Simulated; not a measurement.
# The gap of CdS as spectra show it

CdS, cubic, space group F4̄3m (No. 216), with a = 5.833 Å. An LDA calculation by the program (a plane-wave cutoff of 420 eV and 8 × 8 × 8 k-points); the density of states was taken on 14 × 14 × 14 k-points. Each shell's density of states is weighted with its atomic cross section and its angular factor (unpolarised light, analyser at 60°) and broadened (Gaussian of 0.1 eV, Lorentzian of 0.2 eV growing by 0.03 eV per eV of depth). The inverse spectrum is the broadened density of empty states without matrix elements.

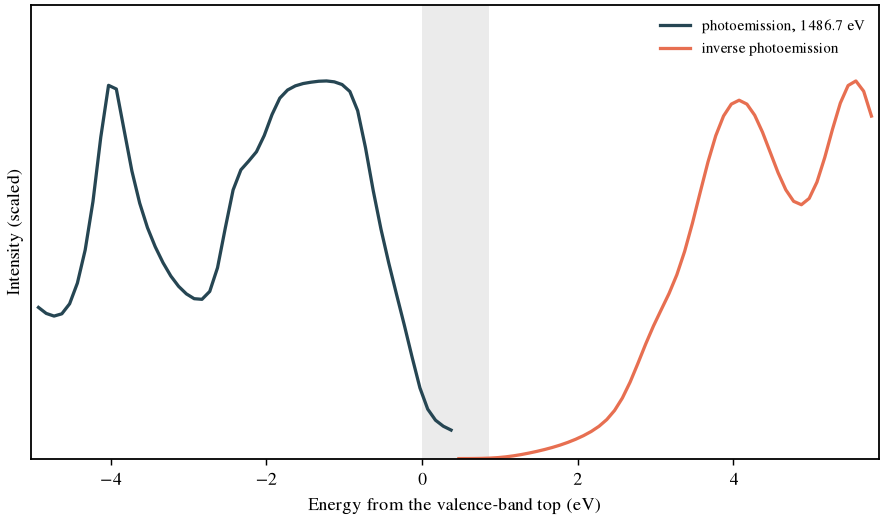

The levels leave a gap of 0.9 eV (shaded). Read at a tenth of each curve's maximum in the plot, the two spectra stand 2.2 eV apart: the photoemission edge reaches 0.2 eV into the gap, where the tails of deeper lines add a background and the inverse spectrum sets in 1.5 eV above the lowest empty state, since few states lie there. By the density of states the highest filled states are mostly S 3p (89 %); the lowest empty ones are a mix of Cd 5s (53 %), S 3p (25 %) and S 3s (18 %).

LDA as a rule gives too small a gap.

Cost of the run (SCF, bands and DOS, LDA, CdS, 2 atoms, k-mesh 8×8×8, cutoff 420 eV, dense mesh 14×14×14): 4.8 s of wall time on 4 threads of Arm Neoverse V2, shared host.
